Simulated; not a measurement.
# C2H3InS: trial inputs and their diagnosis

3 inputs were typed for C2H3InS. Each is run as it stands; the log then has to tell whether the result can be used.

Computed with an electronic-structure code, Gaussian basis. Level: the settings change from run to run.

## Step 1: The molecule

The geometry comes from an earlier relaxation with PBE0-D4 in a triple-zeta def2 set; it is a stationary point, not always the lowest conformer. In takes a core potential in def2 sets; no spin-orbit term is included.

SMILES `C1=[CH][InH][S]1`, 7 atoms, charge 0, spin multiplicity 1.

Atoms are counted from 1 here; the program's logs count them from 0.

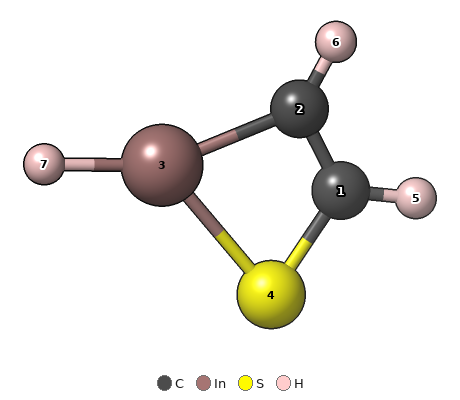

The structure; carbon dark grey, indium brown, sulfur yellow, hydrogen pink; atoms are numbered from 1 in the order of the file.

Geometry (Å):

| atom | x (Å) | y (Å) | z (Å) |
| --- | --- | --- | --- |
| C1 | -0.9162 | 0.5554 | -0.3659 |
| C2 | -0.0386 | 0.6822 | 0.6395 |
| In3 | 1.1251 | -1.0081 | 0.1249 |
| S4 | -0.7305 | -0.7858 | -1.5130 |
| H5 | -1.7560 | 1.2292 | -0.5370 |
| H6 | -0.0691 | 1.4650 | 1.3874 |
| H7 | 2.3853 | -2.1380 | 0.2641 |

## Step 2: Try 1

File in.yaml:

```yaml
crystal:
  periodic: [false, false, false]
  atoms:
    - {symbol: C, position_ang: [-0.916217, 0.555408, -0.365904]}
    - {symbol: C, position_ang: [-0.038610, 0.682155, 0.639510]}
    - {symbol: In, position_ang: [1.125059, -1.008064, 0.124941]}
    - {symbol: S, position_ang: [-0.730458, -0.785755, -1.513039]}
    - {symbol: H, position_ang: [-1.755984, 1.229244, -0.537014]}
    - {symbol: H, position_ang: [-0.069097, 1.465017, 1.387421]}
    - {symbol: H, position_ang: [2.385308, -2.138014, 0.264094]}
basis:
  gaussian: {orbitals: def2-SVPD, fitting: {mean_field: cc-pVTZ-jkfit}}
hamiltonian: {xc: {name: HF}}
correlation: {method: mp2, frozen_orbitals: {C: 9}}
output: {forces: true}
```

The run is started by

```bash
$ dft run in.yaml --threads 2 --pin off --events-out ev --progress --plain --max-ram 4352MiB
```

Standard output:

```text
Functional definition: HF
  name "HF"
  cite "Fock, Z. Phys. 61, 126 (1930) doi:10.1007/BF01340294"
  parent pbe
  exchange = exact_x
  correlation = 0
Error: "frozen_orbitals" has no count for In
```

It took 0.05 s on 2 threads of Arm Neoverse V1, shared host.

Diagnosis: The program refused the input. Frozen orbitals are typed for one element alone, and the program wants a count for each. Cure: leave frozen_orbitals out, or give every element a count that its core really has.

## Step 3: Try 2

File in.yaml:

```yaml
crystal:
  periodic: [false, false, false]
  atoms:
    - {symbol: C, position_ang: [-2.052421, 1.309863, -0.847328]}
    - {symbol: C, position_ang: [0.025557, 1.582417, 1.414634]}
    - {symbol: In, position_ang: [2.368838, -2.188566, 0.362002]}
    - {symbol: S, position_ang: [-1.618472, -1.742119, -3.285325]}
    - {symbol: H, position_ang: [-3.874597, 2.798528, -1.158323]}
    - {symbol: H, position_ang: [-0.172639, 3.218478, 2.978826]}
    - {symbol: H, position_ang: [5.297227, -4.805424, 0.490335]}
basis:
  gaussian: {orbitals: def2-TZVP}
total_charge: 1
magnetization: {spin_polarized: true, initial_magnetization: 1}
hamiltonian: {xc: {name: wB97}}
accuracy: high
output: {forces: true}
```

Launched as before.

Standard output:

```text
Functional definition: wB97
  name "wB97"
  cite "Chai & Head-Gordon, J. Chem. Phys. 128, 084106 (2008) doi:10.1063/1.2834918"
  cite "Becke, J. Chem. Phys. 107, 8554 (1997) doi:10.1063/1.475007"
  parameter omega = 0.4/bohr
  parameter cx1 = 1.13116
  parameter cx2 = -2.74915
  parameter cx3 = 12.0900
  parameter cx4 = -5.71642
  parameter css1 = -2.55352
  parameter css2 = 11.8926
  parameter css3 = -26.9452
  parameter css4 = 17.0927
  parameter cos1 = 3.99051
  parameter cos2 = -17.0066
  parameter cos3 = 1.07292
  parameter cos4 = 8.88211
  # The coefficients of nought are those of the uniform gas.
  exchange = spin_sum(e_x_unif_sr(omega)*poly(b97_u_x, 1, cx1, cx2, cx3, cx4)) + exact_x_lr(omega)
  correlation = spin_sum(e_c_pw_same_spin*poly(b97_u_same, 1, css1, css2, css3, css4))
      + integral(e_c_pw_opposite_spin*poly(b97_u_opposite, 1, cos1, cos2, cos3, cos4))
2690 factors; integrals over basis functions are off by at most 8.8e-8 eV
909 factors; integrals over basis functions are off by at most 1.1e-8 eV
mean field evaluation 1: about -18071.0997 eV, gradient 3.6e1 eV
mean field evaluation 2: about -17794.4472 eV, gradient 1.1e2 eV
mean field evaluation 4: about -18070.8301 eV, gradient 3.6e1 eV
mean field evaluation 8: about -18100.0800 eV, gradient 6.4e0 eV
mean field evaluation 16: about -18102.1650 eV, gradient 4.9e-1 eV
mean field evaluation 32: about -18102.4458 eV, gradient 2.4e-1 eV
Error: SIGTERM received: run cancelled behind 35 evaluations of the mean field
```

Run time: 92 s. Hardware: 2 threads of Arm Neoverse V1, shared host.

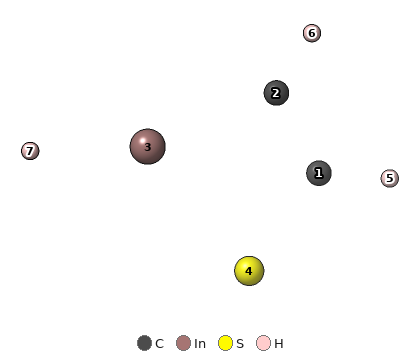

The geometry of this input.

Diagnosis: The run hit its time limit. The geometry is stretched to more than twice its size. The shortest distance is 2.27 Å (C2–H6), against 1.08 Å in the relaxed molecule. It also asks for charge 1 and multiplicity 2, another species or state than the molecule above. Its coordinates are also moved off the relaxed structure. Fix: use the relaxed coordinates, and set charge and spin to those of the species named.

## Step 4: Try 3

File in.yaml:

```yaml
crystal:
  periodic: [false, false, false]
  atoms:
    - {symbol: C, position_ang: [-1.731400, 1.049569, -0.691458]}
    - {symbol: C, position_ang: [-0.072963, 1.289087, 1.208499]}
    - {symbol: In, position_ang: [2.126054, -1.904966, 0.236104]}
    - {symbol: S, position_ang: [-1.380367, -1.484863, -2.859231]}
    - {symbol: H, position_ang: [-3.318330, 2.322935, -1.014809]}
    - {symbol: H, position_ang: [-0.130575, 2.768482, 2.621847]}
    - {symbol: H, position_ang: [4.507580, -4.040263, 0.499066]}
basis:
  gaussian: {orbitals: def2-SVP, nuclear_model: gaussian}
hamiltonian: {xc: {name: B2GP-PLYP}}
output: {forces: true}
```

Launched as before.

Standard output, shortened:

```text
Functional definition: B2GP-PLYP
  name "B2GP-PLYP"
  cite "Karton, Tarnopolsky, Lamère, Schatz & Martin, J. Phys. Chem. A 112, 12868 (2008) doi:10.1021/jp801805p"
  cite "Becke, Phys. Rev. A 38, 3098 (1988) doi:10.1103/PhysRevA.38.3098"
  cite "Lee, Yang & Parr, Phys. Rev. B 37, 785 (1988) doi:10.1103/PhysRevB.37.785"
[...]
944 factors; integrals over basis functions are off by at most 4.3e-4 eV
[...]
mean field -18077.96803200 eV, -664.3530714890 hartree, gradient 4.6e-6 eV, S^2 0.000000; 6 other end points of the search recorded, 0 dependent functions left out; unrestricted orbitals would lower it
11 core orbitals not correlated: weight in the atoms' cores, before any rotation towards them, 1.000 or more for the frozen orbitals, at most 0.000 for the correlated occupied ones
reference -18077.96820782 eV, -664.3530779504 hartree; 15, 15 occupied and 61, 61 virtual orbitals, 944 factors
second order -15.82734939 eV of doubles, -0.00000000 eV of singles
[...]
Total energy: -18083.66605360 eV, -664.5624699207 hartree
Atom 0 at    -1.731400     1.049569    -0.691458 Å, force    -1.268741     1.366850     0.088796 eV/Å
Atom 1 at    -0.072963     1.289087     1.208499 Å, force    -0.872420     1.693810     0.810161 eV/Å
Atom 2 at     2.126054    -1.904966     0.236104 Å, force     0.858514    -0.740273     0.124131 eV/Å
Atom 3 at    -1.380367    -1.484863    -2.859231 Å, force     0.005616     0.540269     0.542666 eV/Å
Atom 4 at    -3.318330     2.322935    -1.014809 Å, force     2.382107    -1.731983     0.663869 eV/Å
Atom 5 at    -0.130575     2.768482     2.621847 Å, force    -0.115440    -1.996982    -2.101444 eV/Å
Atom 6 at     4.507580    -4.040263     0.499066 Å, force    -0.989636     0.868308    -0.128179 eV/Å
Dipole moment:    -0.580108     0.840926     0.254889 e Å
```

It took 9.5 s on 2 threads of Arm Neoverse V1, shared host.

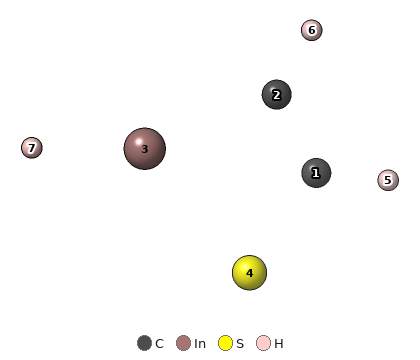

The geometry of this input.

Diagnosis: The run converged, but a converged run isn't a right one. The coordinates are in bohr but typed as ångström. The shortest distance is 2.05 Å (C2–H6), against 1.08 Å in the relaxed molecule. Its energy is no property of the relaxed molecule. Cure: take the coordinates from the file in ångström.

## Step 5: Summary

| try | level | ended | cause | time |
| --- | --- | --- | --- | --- |
| 1 | MP2/def2-SVPD | refused | frozen orbitals are typed for one element alone, and the program wants a count for each | 0.05 s |
| 2 | wB97/def2-TZVP | timeout | the geometry is stretched to more than twice its size | 92 s |
| 3 | B2GP-PLYP/def2-SVP | converged | the coordinates are in bohr but typed as ångström | 9.5 s |

**Reading.** 1 refused, 1 timeout, 1 converged. A refusal costs next to no computing time. The dangerous case is the input that converges on a wrong geometry, charge, spin, basis or grid: often only a look at the input shows it.
